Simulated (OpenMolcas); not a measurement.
**Multiconfigurational calculation, with input and output: Ni³⁺**

- system: Ni³⁺, among 6 point charges of −1.5 e at 1.99 Å, tetragonal octahedron (D4h), axial distortion 0.93, whose field is part of the energies.
- method: state-averaged CASSCF, active space 7 electrons in the shell 3d, basis ANO-RCC-VDZP, DKH2 scalar Hamiltonian, spin-orbit coupling by RASSI with atomic mean-field integrals (OpenMolcas)

**The input**
```
&GATEWAY
Coord
1

Ni 0.0 0.0 0.0
Basis=ANO-RCC-VDZP
Group=XYZ
NoMove
AngMom=0.0 0.0 0.0
AMFI
XField
3 Angstrom 0
1.990000 0.000000 0.000000 -1.500000
0.000000 1.990000 0.000000 -1.500000
0.000000 0.000000 1.850700 -1.500000
&SEWARD
&RASSCF
FileOrb=start.orb
Symmetry=1
Spin=4
nActEl=7 0 0
Inactive=3 6
Ras2=5 0
CIRoot=10 10 1
SDav=10
CIMx=300
Iter=120 100
PrWF=0.3
OrbListing=Nothing
MaxOrb=0
>>> COPY $Project.JobIph JOB001
&RASSCF
FileOrb=start.orb
Symmetry=1
Spin=2
nActEl=7 0 0
Inactive=3 6
Ras2=5 0
CIRoot=40 40 1
SDav=40
CIMx=300
Iter=120 100
PrWF=0.3
OrbListing=Nothing
MaxOrb=0
>>> COPY $Project.JobIph JOB002
&RASSI
NrOfJobIphs=2 10 40
1 2 3 4 5 6 7 8 9 10
1 2 3 4 5 6 7 8 9 10 11 12 13 14 15 16 17 18 19 20 21 22 23 24 25 26 27
28 29 30 31 32 33 34 35 36 37 38 39 40
IphNames
JOB001
JOB002
EJob
SpinOrbit
DIPRint=1.0
SOCoupling=1000.0
Subsets=2
Property=9
'ANGMOM' 1 'ANGMOM' 2 'ANGMOM' 3 'MLTPL  1' 1 'MLTPL  1' 2 'MLTPL  1' 3
'AMFI' 1 'AMFI' 2 'AMFI' 3
SOProperty=3
'ANGMOM' 1 'ANGMOM' 2 'ANGMOM' 3
```

The file start.orb holds starting orbitals from an earlier step. A driver script formed the levels outside the program, from RASSI's spin-orbit matrix and the active-space energies, averaged over the components of each term or state.

Hardware: 1 CPU thread, shared host.

Run as:
```bash
OMP_NUM_THREADS=1 MOLCAS_MEM=1689 MOLCAS_PROJECT=a pymolcas a.inp > a.log  # once for each step of the input, in one work folder
```

**The program's output (extracts)**
```
--- SEWARD ---
Basis set label: NI.ANO-RCC...5S4P2D1F.

      Electronic valence basis set:
      ------------------
      Associated Effective Charge  28.000000 au
      Associated Actual Charge     28.000000 au
      Nuclear Model: Point charge

      Shell  nPrim  nBasis  Cartesian Spherical Contaminant
         s      21       5        X
         p      15       4        X
         d      10       2                 X
         f       6       1                 X
                  Relativistic Douglas-Kroll-Hess integrals:
                    - DKH order of Hamiltonian: 2
                    - DKH order of Properties : 0
                  Atomic mean-field integrals
--- RASSCF ---
Wave function specifications:
      -----------------------------

      Number of closed shell electrons          18
      Number of electrons in active shells       7
      Max number of holes in RAS1 space          0
      Max nr of electrons in RAS3 space          0
      Number of inactive orbitals                9
      Number of active orbitals                  5
      Number of secondary orbitals              20
      Spin quantum number                      1.5
      State symmetry                             1
Orbital specifications:
      -----------------------

      Symmetry species                           1   2
                                                ag  au
      Frozen orbitals                            0   0
      Inactive orbitals                          3   6
      Active orbitals                            5   0
      RAS1 orbitals                              0   0
      RAS2 orbitals                              5   0
      RAS3 orbitals                              0   0
      Secondary orbitals                         7  13
      Deleted orbitals                           0   0
      Number of basis functions                 15  19
      Number of CSFs                            10
      Number of root(s) required                10
      Iter CI   SX   CI       RASSCF       Energy    max ROT     max BLB   max BLB  Level Ln srch  Step   QN
          iter iter root      energy       change     param      element    value   shift minimum  type update
 Nr of preliminary CI iterations:   1
      Total energies have been shifted. Add                -1000.00 au
        1   1    6    0  -523.89228501    0.00E+00  -1.66E-01*   6  13 1  6.63E-01*  0.00   0.00    SX    NO
        2   1    7    0  -524.19904679   -3.07E-01*  7.64E-02    5  11 2  4.31E-01*  0.16   0.00    SX    NO
        3   1    6    0  -524.24993394   -5.09E-02*  5.61E-02    6  12 2 -2.09E-01*  0.00   0.00    SX    NO
        4   1    6    0  -524.26585410   -1.59E-02*  4.21E-02    5  11 2  1.63E-01*  0.05   0.00    SX    NO
        5   1    6    0  -524.27389541   -8.04E-03*  1.67E-02    6  12 2 -1.21E-01*  0.00   0.57    LS   YES
        6   1    5    0  -524.28482026   -1.09E-02* -1.60E-03    6  13 1  7.91E-03*  0.00   1.08    QN   YES
        7   1    5    0  -524.28488514   -6.49E-05* -3.68E-05    5  11 2  4.46E-04*  0.00   0.98    QN   YES
        8   1    4    0  -524.28488521   -7.26E-08* -8.30E-06    5  11 2  4.18E-05   0.00   1.09    QN   YES
        9   1    3    0  -524.28488522   -1.07E-09  -1.96E-06    8  15 1  2.89E-06   0.00   1.03    QN   YES
      Convergence after  9 iterations
       10   1    3    0  -524.28488522   -1.05E-11  -1.96E-06    6  12 2 -3.93E-07   0.00   1.03    QN   YES
      Natural orbitals and occupation numbers for root  1
      sym 1:   1.900582   1.000000   1.900582   1.099418   1.099418
      Natural orbitals and occupation numbers for root  2
      sym 1:   1.900582   1.099418   1.000000   1.900582   1.099418
      Natural orbitals and occupation numbers for root  3
      sym 1:   1.194947   1.000000   1.805053   1.805053   1.194947
::    RASSCF root number  1 Total energy:  -1524.32295195
::    RASSCF root number  2 Total energy:  -1524.32295195
::    RASSCF root number  3 Total energy:  -1524.32043088
::    RASSCF root number  4 Total energy:  -1524.31171942
::    RASSCF root number  5 Total energy:  -1524.31171942
::    RASSCF root number  6 Total energy:  -1524.30995208
::    RASSCF root number  7 Total energy:  -1524.29802947
::    RASSCF root number  8 Total energy:  -1524.22363663
::    RASSCF root number  9 Total energy:  -1524.21373018
::    RASSCF root number 10 Total energy:  -1524.21373018
--- RASSCF ---
Wave function specifications:
      -----------------------------

      Number of closed shell electrons          18
      Number of electrons in active shells       7
      Max number of holes in RAS1 space          0
      Max nr of electrons in RAS3 space          0
      Number of inactive orbitals                9
      Number of active orbitals                  5
      Number of secondary orbitals              20
      Spin quantum number                      0.5
      State symmetry                             1
Orbital specifications:
      -----------------------

      Symmetry species                           1   2
                                                ag  au
      Frozen orbitals                            0   0
      Inactive orbitals                          3   6
      Active orbitals                            5   0
      RAS1 orbitals                              0   0
      RAS2 orbitals                              5   0
      RAS3 orbitals                              0   0
      Secondary orbitals                         7  13
      Deleted orbitals                           0   0
      Number of basis functions                 15  19
      Number of CSFs                            40
      Number of root(s) required                40
      Iter CI   SX   CI       RASSCF       Energy    max ROT     max BLB   max BLB  Level Ln srch  Step   QN
          iter iter root      energy       change     param      element    value   shift minimum  type update
 Nr of preliminary CI iterations:   1
      Total energies have been shifted. Add                -1000.00 au
        1   1    5    0  -524.14547518    0.00E+00   6.20E-03    8  15 1 -1.82E-02*  0.00   0.00    SX    NO
        2   1    5    0  -524.14570634   -2.31E-04* -3.74E-03    6  12 2 -1.67E-02*  0.00   0.00    SX    NO
        3   1    5    0  -524.14576452   -5.82E-05* -3.19E-03    6  12 2  1.11E-02*  0.00   0.00    SX    NO
        4   1    5    0  -524.14579956   -3.50E-05* -2.55E-03    6  12 2 -9.30E-03*  0.00   0.00    SX    NO
        5   1    5    0  -524.14582258   -2.30E-05*  1.13E-03    6  12 2  7.44E-03*  0.00   0.55    LS   YES
        6   1    3    0  -524.14586476   -4.22E-05* -7.57E-06    8  15 1 -3.56E-05   0.00   1.01    QN   YES
        7   1    3    0  -524.14586476   -1.43E-09  -3.36E-07    6  12 2 -3.36E-06   0.00   1.03    QN   YES
      Convergence after  7 iterations
        8   1    3    0  -524.14586476   -6.37E-12  -3.36E-07    6  12 2 -5.16E-07   0.00   1.03    QN   YES
      Natural orbitals and occupation numbers for root  1
      sym 1:   1.752534   1.800448   1.800448   0.504233   1.142338
      Natural orbitals and occupation numbers for root  2
      sym 1:   1.811795   1.638879   1.638879   1.190208   0.720238
      Natural orbitals and occupation numbers for root  3
      sym 1:   1.634948   1.328668   1.634948   0.879477   1.521957
::    RASSCF root number  1 Total energy:  -1524.22571187
::    RASSCF root number  2 Total energy:  -1524.22146711
::    RASSCF root number  3 Total energy:  -1524.22071510
::    RASSCF root number  4 Total energy:  -1524.21997359
::    RASSCF root number  5 Total energy:  -1524.21997359
::    RASSCF root number  6 Total energy:  -1524.21907233
::    RASSCF root number  7 Total energy:  -1524.21907233
::    RASSCF root number  8 Total energy:  -1524.21637922
::    RASSCF root number  9 Total energy:  -1524.21479206
::    RASSCF root number 10 Total energy:  -1524.19189500
::    RASSCF root number 11 Total energy:  -1524.19189500
::    RASSCF root number 12 Total energy:  -1524.19028734
::    RASSCF root number 13 Total energy:  -1524.18744225
::    RASSCF root number 14 Total energy:  -1524.18744225
::    RASSCF root number 15 Total energy:  -1524.18688402
::    RASSCF root number 16 Total energy:  -1524.18570547
::    RASSCF root number 17 Total energy:  -1524.18497099
::    RASSCF root number 18 Total energy:  -1524.18260198
::    RASSCF root number 19 Total energy:  -1524.18260198
::    RASSCF root number 20 Total energy:  -1524.18226054
::    RASSCF root number 21 Total energy:  -1524.17712110
::    RASSCF root number 22 Total energy:  -1524.17509396
::    RASSCF root number 23 Total energy:  -1524.17509396
::    RASSCF root number 24 Total energy:  -1524.17404485
::    RASSCF root number 25 Total energy:  -1524.17239440
::    RASSCF root number 26 Total energy:  -1524.17120890
::    RASSCF root number 27 Total energy:  -1524.16813260
::    RASSCF root number 28 Total energy:  -1524.16813260
::    RASSCF root number 29 Total energy:  -1524.09130893
::    RASSCF root number 30 Total energy:  -1524.09033307
--- RASSI ---
SPIN-FREE ENERGIES:
  (Shifted by EMIN (a.u.) =      -1524.3229519468)

 SF State       Relative EMIN(au)   Rel lowest level(eV)    D:o, cm**(-1)      L_eff

     1             0.0000000000        0.0000000000              0.0000         3.0
     2             0.0000000000        0.0000000000              0.0000         3.0
     3             0.0025210687        0.0686017729            553.3106         3.0
     4             0.0112325289        0.3056526825           2465.2551         3.0
     5             0.0112325289        0.3056526825           2465.2551         3.0
     6             0.0129998624        0.3537442780           2853.1400         3.0
     7             0.0249224804        0.6781752415           5469.8522         3.0
    11             0.0972400773        2.6460373023          21341.7301         4.0
     8             0.0993153168        2.7025074455          21797.1925         1.0
    12             0.1014848368        2.7615430926          22273.3471         4.0
    13             0.1022368470        2.7820063332          22438.3943         4.0
    14             0.1029783560        2.8021838196          22601.1367         4.1
    15             0.1029783560        2.8021838196          22601.1367         4.1
    16             0.1038796123        2.8267082531          22798.9396         4.0
    17             0.1038796123        2.8267082531          22798.9396         4.0
    18             0.1065727292        2.8999916964          23390.0104         4.0
    19             0.1081598827        2.9431803435          23738.3504         4.0
    10             0.1092217644        2.9720756186          23971.4065         1.0
     9             0.1092217644        2.9720756186          23971.4065         1.0
    20             0.1310569441        3.5662411271          28763.6745         3.3
    21             0.1310569441        3.5662411271          28763.6745         3.3
    22             0.1326646074        3.6099878725          29116.5158         4.0
    23             0.1355096928        3.6874065915          29740.9399         4.9
    24             0.1355096928        3.6874065915          29740.9399         4.9
    25             0.1360679280        3.7025969446          29863.4583         4.8
    26             0.1372464740        3.7346668136          30122.1193         4.5
    27             0.1379809584        3.7546531546          30283.3200         4.9
    28             0.1403499624        3.8191170371          30803.2563         4.1
    29             0.1403499624        3.8191170371          30803.2563         4.1
    30             0.1406914078        3.8284082393          30878.1949         4.9
    31             0.1458308489        3.9682595551          32006.1718         3.7
    32             0.1478579910        4.0234209015          32451.0781         4.2
    33             0.1478579910        4.0234209015          32451.0781         4.2
    34             0.1489070993        4.0519685936          32681.3307         2.2
    35             0.1505575469        4.0968795615          33043.5621         2.5
    36             0.1517430451        4.1291386093          33303.7489         2.2
    37             0.1548193490        4.2128491044          33978.9196         2.9
    38             0.1548193490        4.2128491044          33978.9196         2.9
    39             0.2316430172        6.3033276127          50839.7658         3.0
    40             0.2326188770        6.3298821109          51053.9423         3.0
Eigenvalues of complex Hamiltonian:
   -----------------------------------
  (Shifted by EMIN (a.u.) =      -1524.3229519468)

 SO State       Relative EMIN(au)   Rel lowest level(eV)    D:o, cm**(-1)     J-value

     1            -0.0047187617        0.0000000000              0.0000         2.3
     2            -0.0047187617        0.0000000000              0.0000         2.3
     3            -0.0027478551        0.0536311011            432.5640         3.2
     4            -0.0027478551        0.0536311011            432.5640         3.2
     5            -0.0014880395        0.0879124304            709.0616         3.7
     6            -0.0014880395        0.0879124304            709.0616         3.7
     7             0.0009863442        0.1552438394           1252.1260         3.4
     8             0.0009863442        0.1552438394           1252.1260         3.4
     9             0.0014689585        0.1683764429           1358.0476         3.1
    10             0.0014689585        0.1683764429           1358.0476         3.1
    11             0.0030097615        0.2103038294           1696.2148         2.6
    12             0.0030097615        0.2103038294           1696.2148         2.6
    13             0.0105961290        0.4167394053           3361.2300         3.1
    14             0.0105961290        0.4167394053           3361.2300         3.1
    15             0.0109526061        0.4264396421           3439.4677         3.2
    16             0.0109526061        0.4264396421           3439.4677         3.2
    17             0.0117825669        0.4490240250           3621.6230         2.4
    18             0.0117825669        0.4490240250           3621.6230         2.4
    19             0.0123186910        0.4636127068           3739.2887         2.4
    20             0.0123186910        0.4636127068           3739.2887         2.4
    21             0.0134152260        0.4934509427           3979.9503         2.2
    22             0.0134152260        0.4934509427           3979.9503         2.2
    23             0.0144231154        0.5208770114           4201.1564         2.2
    24             0.0144231154        0.5208770114           4201.1564         2.2
    25             0.0261401895        0.8397148403           6772.7569         2.2
    26             0.0261401895        0.8397148403           6772.7569         2.2
    27             0.0262722029        0.8433071064           6801.7305         2.3
    28             0.0262722029        0.8433071064           6801.7305         2.3
    29             0.0956874682        2.7321927015          22036.6203         3.7
    30             0.0956874682        2.7321927015          22036.6203         3.7
    31             0.0982668507        2.8023812753          22602.7293         1.6
    32             0.0982668507        2.8023812753          22602.7293         1.6
    33             0.0983653588        2.8050618184          22624.3493         2.4
    34             0.0983653588        2.8050618184          22624.3493         2.4
    35             0.0994333216        2.8341225660          22858.7401         3.2
    36             0.0994333216        2.8341225660          22858.7401         3.2
    37             0.1000175847        2.8500211755          22986.9710         4.3
    38             0.1000175847        2.8500211755          22986.9710         4.3
    39             0.1014716522        2.8895883664          23306.1019         3.6
    40             0.1014716522        2.8895883664          23306.1019         3.6
    41             0.1041023732        2.9611739317          23883.4785         3.3
Weights of the five most important spin-orbit-free states for each spin-orbit state.

 SO State  Total energy (au)           Spin-free states, spin, and weights
 -------------------------------------------------------------------------------------------------------
    1        -0.004719       1 1.5  0.4577    2 1.5  0.4577    3 1.5  0.0601    5 1.5  0.0106    4 1.5  0.0106
    2        -0.004719       1 1.5  0.4577    2 1.5  0.4577    3 1.5  0.0601    5 1.5  0.0106    4 1.5  0.0106
    3        -0.002748       1 1.5  0.3995    2 1.5  0.3995    3 1.5  0.1496    6 1.5  0.0265    5 1.5  0.0109
    4        -0.002748       2 1.5  0.3995    1 1.5  0.3995    3 1.5  0.1496    6 1.5  0.0265    5 1.5  0.0109
    5        -0.001488       1 1.5  0.3056    2 1.5  0.3056    3 1.5  0.2821    6 1.5  0.0512    5 1.5  0.0264
    6        -0.001488       2 1.5  0.3056    1 1.5  0.3056    3 1.5  0.2821    6 1.5  0.0512    4 1.5  0.0264
    7         0.000986       3 1.5  0.6128    1 1.5  0.0954    2 1.5  0.0954    5 1.5  0.0914    4 1.5  0.0914
    8         0.000986       3 1.5  0.6128    1 1.5  0.0954    2 1.5  0.0954    5 1.5  0.0914    4 1.5  0.0914
    9         0.001469       2 1.5  0.3476    1 1.5  0.3476    3 1.5  0.1427    4 1.5  0.0542    5 1.5  0.0542
   10         0.001469       2 1.5  0.3476    1 1.5  0.3476    3 1.5  0.1427    4 1.5  0.0542    5 1.5  0.0542
   11         0.003010       3 1.5  0.4737    2 1.5  0.2359    1 1.5  0.2359    5 1.5  0.0236    4 1.5  0.0236
   12         0.003010       3 1.5  0.4737    2 1.5  0.2359    1 1.5  0.2359    5 1.5  0.0236    4 1.5  0.0236
```

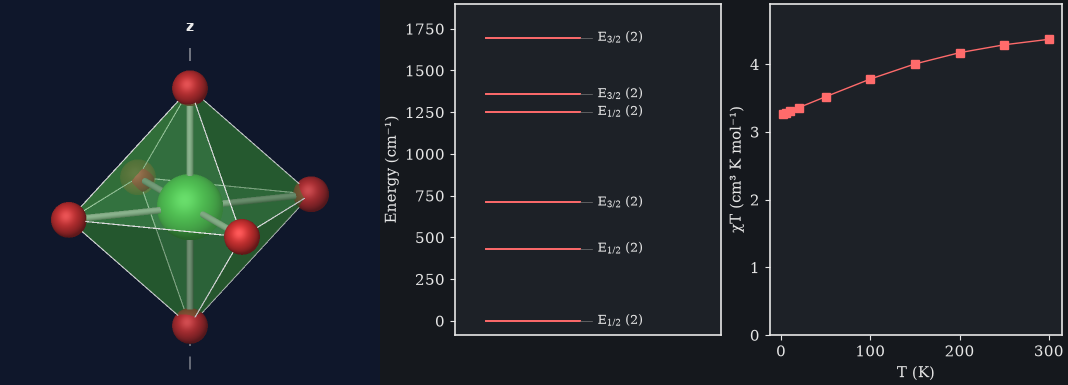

**Figure 1.** Ni³⁺ (3d⁷) among 6 point charges of −1.5 e at 1.99 Å, arranged as: tetragonal octahedron (D4h), axial distortion 0.93, with its levels and susceptibility. Labels give the representation in O, Td, D4 or D3 as the site allows (double group for half-integer spin) where it could be assigned and, in brackets, the degeneracy; spin-free states, where drawn, share the zero of the spin-orbit levels. Powder susceptibility by Van Vleck's formula. The ground level is E₁/₂, a Kramers doublet, 100 % from states of spin multiplicity 4. Its principal g values are 1.60, 1.60 and 9.95, easy-axis. The next level lies at 433 cm⁻¹ (E₁/₂). χT is 3.26 cm³ K mol⁻¹ at 2 K and 4.37 at 300 K, an effective moment of 5.91 μB.

**Summary**

| quantity | value |
| --- | --- |
| outcome | converged |
| energy of the lowest spin-free term | −1524.32295 hartree |
| energy of the lowest spin-orbit level | −1524.32767 hartree |
| largest spread among components of a term | 0.0 cm⁻¹ |
| wall time | 6.8 s |

**Notes**

Without dynamic correlation the splittings between terms come out too large, often by 20 to 50 %. Limits: point charges lack covalency, field too small at true ligand charges; small active space favours high spin, ground spin may be wrong.
